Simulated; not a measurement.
**PS₂ (doublet): wave-function methods side by side at distance S1–P2 = 2.294 Å, cc-pVDZ**

Aim: climb from Hartree-Fock through coupled cluster and multireference methods for PS₂ (doublet) at one geometry and basis, and see what each rung misses.

Program: an electronic-structure code, Gaussian basis. Level of theory: cc-pVDZ, core rule «outside noble gas», up to 15 orbitals frozen. These are calculated values, not measurements.

To be run: UHF; CCSD(T) on ROHF; CCSD(T) on UHF; BCCD(T) on ROHF; CISD; CCSDT(Q) on ROHF; CCSDT(Q) on UHF; CASSCF and MRCISD+Q, 3 electrons in 3 orbitals; CASSCF and NEVPT2, 3 electrons in 3 orbitals; CASSCF and MRCISD+Q, 13 electrons in 10 orbitals; CASSCF and NEVPT2, 13 electrons in 10 orbitals.

40 further runs of the same task are left out: 4 for a known fault of the program, 30 that didn't finish, 6 set aside as unsound or not needed.

## 1. What is computed

The geometry derives from a PBE0/def2-TZVP stationary point (not a proven minimum). One bond is set to the value named and the two fragments are kept rigid.

3 atoms, charge 0, spin multiplicity 2.

Atoms are counted from 1 here; the program's logs count them from 0.

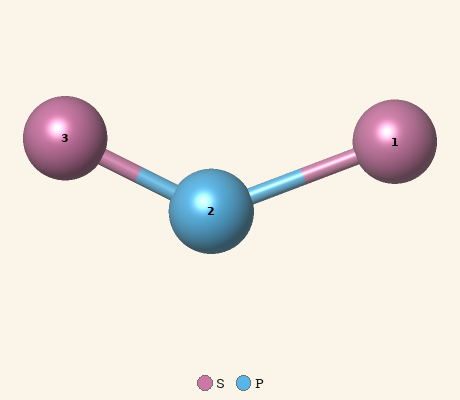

The geometry (sulfur pink, phosphorus blue); atoms are numbered from 1 in the order of the file.

In the tables R marks a restricted open-shell determinant and U an unrestricted one; 'pair' is the active space of 3 electrons in 3 orbitals; 'valence' is the active space of 13 electrons in 10 orbitals; energies count from the table's Hartree-Fock row.

## 2. UHF

in.yaml reads:

```yaml
crystal:
  periodic: [false, false, false]
  atoms:
    - {symbol: S, position_ang: [0.000000, -0.351893, 1.982685]}
    - {symbol: P, position_ang: [0.000000, 0.569476, -0.118152]}
    - {symbol: S, position_ang: [0.000000, -0.198202, -1.868554]}
basis:
  gaussian: {orbitals: cc-pVDZ}
magnetization: {spin_polarized: true, initial_magnetization: 1}
hamiltonian: {xc: hf}
output: {orbitals: {seedname: orbitals}}
```

The run is started by

```bash
$ dft run in.yaml --threads 1 --pin off --events-out ev --progress --plain --max-ram 2393MiB
```

Log:

```text
Functional definition: HF
  name "HF"
  cite "Fock, Z. Phys. 61, 126 (1930) doi:10.1007/BF01340294"
  parent pbe
  exchange = exact_x
  correlation = 0
579 factors; integrals over basis functions are off by at most 9.2e-4 eV
mean field evaluation 1: about -30902.8816 eV, gradient 1.7e1 eV
mean field evaluation 2: about -30902.8891 eV, gradient 1.7e1 eV
mean field evaluation 4: about -30905.3770 eV, gradient 2.5e0 eV
mean field evaluation 8: about -30905.6558 eV, gradient 6.5e-1 eV
mean field evaluation 16: about -30905.9509 eV, gradient 4.1e-2 eV
mean field evaluation 32: about -30905.9106 eV, gradient 3.9e-1 eV
mean field evaluation 64: about -30905.9258 eV, gradient 1.6e-1 eV
mean field evaluation 96: about -30905.9253 eV, gradient 6.8e-2 eV
mean field evaluation 128: about -30905.5552 eV, gradient 3.4e-1 eV
mean field evaluation 160: about -30905.5060 eV, gradient 3.3e-1 eV
mean field evaluation 192: about -30905.5565 eV, gradient 5.8e-1 eV
mean field evaluation 224: about -30904.9052 eV, gradient 1.4e-1 eV
mean field evaluation 256: about -30904.8170 eV, gradient 4.0e-1 eV
mean field evaluation 288: about -30905.6711 eV, gradient 3.4e-1 eV
mean field evaluation 320: about -30905.5086 eV, gradient 1.7e0 eV
mean field evaluation 352: about -30904.1368 eV, gradient 5.2e-3 eV
mean field -30905.95117502 eV, -1135.7727568758 hartree, gradient 7.0e-6 eV, S^2 0.914958; 10 other end points of the search recorded, 0 dependent functions left out
reference -30905.95117502 eV, -1135.7727568758 hartree; 24, 23 occupied and 30, 31 virtual orbitals, 579 factors
Total energy: -30905.95117502 eV, -1135.7727568758 hartree
```

It took 9 s on 1 thread of Arm Neoverse V1, shared host.

From the report: ⟨S²⟩ of the determinant 0.915 (pure doublet: 0.75).

## 3. CCSD(T) on ROHF

Changes to in.yaml since step 2:

```diff
@@ -8,4 +8,3 @@
   gaussian: {orbitals: cc-pVDZ}
-magnetization: {spin_polarized: true, initial_magnetization: 1}
-hamiltonian: {xc: hf}
-output: {orbitals: {seedname: orbitals}}
+magnetization: {spin_polarized: false, initial_magnetization: 1}
+correlation: {method: ccsd_t, electrons: outside_noble_gas}
```

The command is unchanged.

Log, shortened:

```text
Functional definition: HF
  name "HF"
  cite "Fock, Z. Phys. 61, 126 (1930) doi:10.1007/BF01340294"
  parent pbe
[...]
579 factors; integrals over basis functions are off by at most 9.2e-4 eV
[...]
mean field -30905.80844235 eV, -1135.7675115468 hartree, gradient 6.1e-6 eV, S^2 0.750000; 16 other end points of the search recorded, 0 dependent functions left out
[...]
determinant -30905.80844235 eV, -1135.7675115468 hartree, with singles and doubles -30916.44394134 eV, -1136.1583589258 hartree
determinant -30905.39358527 eV, -1135.7522658305 hartree, with singles and doubles -30915.94356319 eV, -1136.1399703679 hartree
determinant -30903.63831873 eV, -1135.6877609749 hartree, with singles and doubles -30914.54947909 eV, -1136.0887387222 hartree
determinant -30900.88552846 eV, -1135.5865977983 hartree, with singles and doubles -30911.50452748 eV, -1135.9768388145 hartree
determinant -30905.80844235 eV, -1135.7675115468 hartree, with singles and doubles -30916.47887719 eV, -1136.1596427947 hartree
determinant -30905.39358527 eV, -1135.7522658305 hartree, with singles and doubles -30915.94624467 eV, -1136.1400689104 hartree
15 core orbitals not correlated: weight in the atoms' cores, before any rotation towards them, 1.000 or more for the frozen orbitals, at most 0.000 for the correlated occupied ones
reference -30905.80844235 eV, -1135.7675115468 hartree; 9, 8 occupied and 30, 31 virtual orbitals, 579 factors
second order -9.62890047 eV of doubles, -0.07607573 eV of singles
cycle   1  -10.67043459 eV  change    2.5e-7 eV  update   3.7e-6
perturbative correction -0.56796922 eV, -0.0208724840 hartree
Total energy: -30917.04684616 eV, -1136.1805152694 hartree
```

It took 26 s on 1 thread of Arm Neoverse V1, shared host.

From the report: correlation -11.2384 eV; T1 0.054; largest double amplitude 0.09.

## 4. CCSD(T) on UHF

Changes to in.yaml since step 3:

```diff
@@ -8,3 +8,3 @@
   gaussian: {orbitals: cc-pVDZ}
-magnetization: {spin_polarized: false, initial_magnetization: 1}
+magnetization: {spin_polarized: true, initial_magnetization: 1}
 correlation: {method: ccsd_t, electrons: outside_noble_gas}
```

Same command.

Log, shortened:

```text
Functional definition: HF
  name "HF"
  cite "Fock, Z. Phys. 61, 126 (1930) doi:10.1007/BF01340294"
  parent pbe
[...]
579 factors; integrals over basis functions are off by at most 9.2e-4 eV
[...]
mean field -30905.95117502 eV, -1135.7727568758 hartree, gradient 3.3e-6 eV, S^2 0.914958; 30 other end points of the search recorded, 0 dependent functions left out
determinant -30905.95117502 eV, -1135.7727568758 hartree, with singles and doubles -30916.44461799 eV, -1136.1583837924 hartree
determinant -30905.67238065 eV, -1135.7625113717 hartree, with singles and doubles -30915.93383151 eV, -1136.1396127353 hartree
determinant -30905.54454198 eV, -1135.7578133873 hartree, with singles and doubles -30916.04366978 eV, -1136.1436492172 hartree
determinant -30905.49977267 eV, -1135.7561681456 hartree, with singles and doubles -30915.91435096 eV, -1136.1388968384 hartree
[...]
determinant -30905.49977267 eV, -1135.7561681456 hartree, with singles and doubles -30915.92669214 eV, -1136.1393503685 hartree
determinant -30905.47820515 eV, -1135.7553755537 hartree, with singles and doubles -30916.25999024 eV, -1136.1515988477 hartree
determinant -30905.47325858 eV, -1135.7551937708 hartree, with singles and doubles -30916.33163615 eV, -1136.1542317863 hartree
determinant -30905.45145944 eV, -1135.7543926669 hartree, with singles and doubles -30916.32945663 eV, -1136.1541516905 hartree
15 core orbitals not correlated: weight in the atoms' cores, before any rotation towards them, 1.000 or more for the frozen orbitals, at most 0.000 for the correlated occupied ones
reference -30905.95117502 eV, -1135.7727568758 hartree; 9, 8 occupied and 30, 31 virtual orbitals, 579 factors
second order -9.37191211 eV of doubles, -0.00000000 eV of singles
cycle   1  -10.52469728 eV  change   -2.3e-6 eV  update   3.8e-6
perturbative correction -0.55575987 eV, -0.0204237986 hartree
Total energy: -30917.03163217 eV, -1136.1799561654 hartree
```

Wall time 54 s (1 thread of Arm Neoverse V1, shared host).

From the report: ⟨S²⟩ of the determinant 0.915 (pure doublet: 0.75); correlation -11.0805 eV; T1 0.059; largest double amplitude 0.09.

## 5. BCCD(T) on ROHF

Changes to in.yaml since step 4:

```diff
@@ -8,3 +8,3 @@
   gaussian: {orbitals: cc-pVDZ}
-magnetization: {spin_polarized: true, initial_magnetization: 1}
-correlation: {method: ccsd_t, electrons: outside_noble_gas}
+magnetization: {spin_polarized: false, initial_magnetization: 1}
+correlation: {method: bccd_t, electrons: outside_noble_gas}
```

Same command.

Log, shortened:

```text
Functional definition: HF
  name "HF"
  cite "Fock, Z. Phys. 61, 126 (1930) doi:10.1007/BF01340294"
  parent pbe
[...]
579 factors; integrals over basis functions are off by at most 9.2e-4 eV
[...]
mean field -30905.80844235 eV, -1135.7675115468 hartree, gradient 6.1e-6 eV, S^2 0.750000; 16 other end points of the search recorded, 0 dependent functions left out
[...]
determinant -30905.80844235 eV, -1135.7675115468 hartree, with singles and doubles -30916.44394134 eV, -1136.1583589258 hartree
determinant -30905.39358527 eV, -1135.7522658305 hartree, with singles and doubles -30915.94356319 eV, -1136.1399703679 hartree
determinant -30903.63831873 eV, -1135.6877609749 hartree, with singles and doubles -30914.54947909 eV, -1136.0887387222 hartree
determinant -30900.88552846 eV, -1135.5865977983 hartree, with singles and doubles -30911.50452748 eV, -1135.9768388145 hartree
determinant -30905.80844235 eV, -1135.7675115468 hartree, with singles and doubles -30916.47887719 eV, -1136.1596427947 hartree
determinant -30905.39358527 eV, -1135.7522658305 hartree, with singles and doubles -30915.94624467 eV, -1136.1400689104 hartree
15 core orbitals not correlated: weight in the atoms' cores, before any rotation towards them, 1.000 or more for the frozen orbitals, at most 0.000 for the correlated occupied ones
reference -30905.80844235 eV, -1135.7675115468 hartree; 9, 8 occupied and 30, 31 virtual orbitals, 579 factors
second order -9.62890047 eV of doubles, -0.07607573 eV of singles
cycle   1  -10.58997299 eV  change    8.0e-2 eV  update   4.4e-2
[...]
cycle  18  -10.60305773 eV  change   -1.3e-5 eV  update   1.3e-5
perturbative correction -0.66092052 eV, -0.0242883810 hartree
Total energy: -30917.07242059 eV, -1136.1814551125 hartree
```

Wall time 25 s (1 thread of Arm Neoverse V1, shared host).

From the report: correlation -11.2640 eV; largest double amplitude 0.09.

## 6. CISD

Changes to in.yaml since step 5:

```diff
@@ -9,2 +9,2 @@
 magnetization: {spin_polarized: false, initial_magnetization: 1}
-correlation: {method: bccd_t, electrons: outside_noble_gas}
+correlation: {active_space: {ras: {orbitals: [8, 1, 30], electrons: 17, max_holes: 2, max_particles: 2}, fixed_orbitals: true}}
```

Launched as before.

Log, shortened:

```text
Functional definition: HF
  name "HF"
  cite "Fock, Z. Phys. 61, 126 (1930) doi:10.1007/BF01340294"
  parent pbe
[...]
579 factors; integrals over basis functions are off by at most 9.2e-4 eV
[...]
mean field -30905.80844235 eV, -1135.7675115468 hartree, gradient 6.1e-6 eV, S^2 0.750000; 16 other end points of the search recorded, 0 dependent functions left out
reference -30905.80844235 eV, -1135.7675115468 hartree; 24, 23 occupied and 30, 31 virtual orbitals, 579 factors
state -30914.99187096 eV, -1136.1049963237 hartree
Total energy: -30914.99187096 eV, -1136.1049963237 hartree
```

It took 12 s on 1 thread of Arm Neoverse V1, shared host.

From the report: 76,457 determinants.

## 7. CCSDT(Q) on ROHF

Changes to in.yaml since step 6:

```diff
@@ -9,2 +9,2 @@
 magnetization: {spin_polarized: false, initial_magnetization: 1}
-correlation: {active_space: {ras: {orbitals: [8, 1, 30], electrons: 17, max_holes: 2, max_particles: 2}, fixed_orbitals: true}}
+correlation: {method: ccsdt_q, electrons: outside_noble_gas}
```

Launched as before.

Log, shortened:

```text
Functional definition: HF
  name "HF"
  cite "Fock, Z. Phys. 61, 126 (1930) doi:10.1007/BF01340294"
  parent pbe
[...]
1030 factors; integrals over basis functions are off by at most 1.1e-7 eV
[...]
mean field -30905.80856550 eV, -1135.7675160728 hartree, gradient 2.5e-6 eV, S^2 0.750000; 16 other end points of the search recorded, 0 dependent functions left out
[...]
determinant -30905.80856550 eV, -1135.7675160728 hartree, with singles and doubles -30916.44409218 eV, -1136.1583644691 hartree
determinant -30905.39370277 eV, -1135.7522701486 hartree, with singles and doubles -30915.94370927 eV, -1136.1399757363 hartree
determinant -30903.63847622 eV, -1135.6877667624 hartree, with singles and doubles -30914.54965623 eV, -1136.0887452320 hartree
determinant -30900.88566519 eV, -1135.5866028232 hartree, with singles and doubles -30911.50470597 eV, -1135.9768453741 hartree
determinant -30905.80856550 eV, -1135.7675160728 hartree, with singles and doubles -30916.47902907 eV, -1136.1596483763 hartree
determinant -30905.39370277 eV, -1135.7522701486 hartree, with singles and doubles -30915.94639074 eV, -1136.1400742786 hartree
[...]
15 core orbitals not correlated: weight in the atoms' cores, before any rotation towards them, 1.000 or more for the frozen orbitals, at most 0.000 for the correlated occupied ones
reference -30905.80856550 eV, -1135.7675160728 hartree; 9, 8 occupied and 30, 31 virtual orbitals, 1030 factors
second order -9.62894626 eV of doubles, -0.07607561 eV of singles
cycle   1  -10.12586653 eV  change   -4.2e-1 eV  update   1.5e-1
[...]
cycle  33  -11.32838864 eV  change   -6.7e-7 eV  update   3.8e-7
perturbative correction -0.07990574 eV, -0.0029364817 hartree
Total energy: -30917.21685988 eV, -1136.1867631582 hartree
```

Run time: 2.1 min. Hardware: 1 thread of Arm Neoverse V1, shared host; peak memory 1.1 GiB.

From the report: correlation -11.4083 eV; T1 0.081; largest double amplitude 0.13.

(Continued in part 2 of 2.)
